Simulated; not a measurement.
# Single-point calculation of Si2H3SO (charge +1)

System: Si2H3SO, charge +1, SMILES O1[SiH+][SiH2]S1.
Method: RKS B3LYP-D4/def2-TZVPP.

The geometry is a minimum found at another level. The geometry comes from this level: PBE0-D4/def2-TZVP.

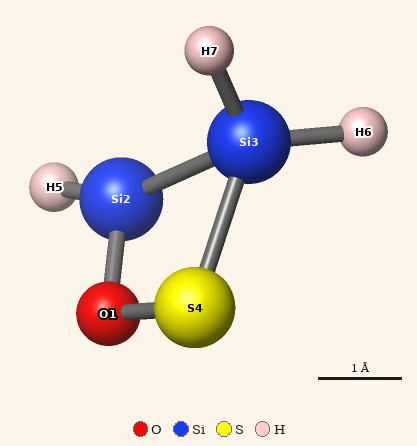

**Figure 1.** The structure (ball-and-stick view, seen at a tilt; atoms are numbered from 1 in the order of the input).

## Results in brief

| quantity | value |
| --- | --- |
| outcome | converged |
| total energy | −28681.8064 eV |
| mean-field energy | −28681.4862 eV |
| dispersion energy | −0.3202 eV |
| SCF solution under orbital rotations | stable |
| hardware | 2 threads of Arm Neoverse V2, 23 GiB of memory available, shared host |
| wall time | 2.6 s (CPU time 5 s) |
| peak memory | 0.36 GiB |

## Input
```yaml
crystal:
  periodic: [false, false, false]
  atoms:
    - {symbol: O, position_ang: [-1.620812, -0.511335, -0.517425]}
    - {symbol: Si, position_ang: [-0.707269, 0.798427, -0.686777]}
    - {symbol: Si, position_ang: [0.966777, -0.269900, 0.567771]}
    - {symbol: S, position_ang: [-0.713578, -1.656703, 0.417394]}
    - {symbol: H, position_ang: [-1.300541, 1.912848, -1.462488]}
    - {symbol: H, position_ang: [2.174148, -0.611877, -0.211952]}
    - {symbol: H, position_ang: [1.201275, 0.338549, 1.893466]}
basis:
  gaussian: {orbitals: def2-TZVPP}
total_charge: 1
hamiltonian: {xc: {name: B3LYP}, dispersion: d4}
```

Launched with:
```bash
dft run in.yaml --threads 2 --pin off --events-out ev --progress --plain --max-ram 4352MiB
```

## Output
```
Functional definition: B3LYP
  name "B3LYP"
  cite "Stephens, Devlin, Chabalowski & Frisch, J. Phys. Chem. 98, 11623 (1994) doi:10.1021/j100096a001"
  cite "Becke, Phys. Rev. A 38, 3098 (1988) doi:10.1103/PhysRevA.38.3098"
  cite "Lee, Yang & Parr, Phys. Rev. B 37, 785 (1988) doi:10.1103/PhysRevB.37.785"
  cite "Vosko, Wilk & Nusair, Can. J. Phys. 58, 1200 (1980) doi:10.1139/p80-159"
  parameter a0 = 0.2
  parameter ax = 0.72
  parameter ac = 0.81
  exchange = (1 - a0 - ax)*slater_x + ax*b88_x + a0*exact_x
  correlation = (1 - ac)*vwn_rpa_c + ac*lyp_c
1206 factors; their error is unknown
mean field evaluation 1: about -28668.3476 eV, gradient 8.6e1 eV
mean field evaluation 2: about -28510.1615 eV, gradient 2.1e2 eV
mean field evaluation 4: about -28680.7583 eV, gradient 1.7e1 eV
mean field evaluation 8: about -28681.4577 eV, gradient 9.0e-2 eV
mean field evaluation 16: about -28681.4859 eV, gradient 6.0e-5 eV
mean field -28681.48593647 eV, -1054.0251671559 hartree, gradient 6.0e-5 eV, S^2 0.000000; 0 other end points of the search recorded, 0 dependent functions left out
reference -28681.48620204 eV, -1054.0251769152 hartree; 27, 27 occupied and 172, 172 virtual orbitals, 1206 factors
Total energy: -28681.80638910 eV, -1054.0369435726 hartree
```
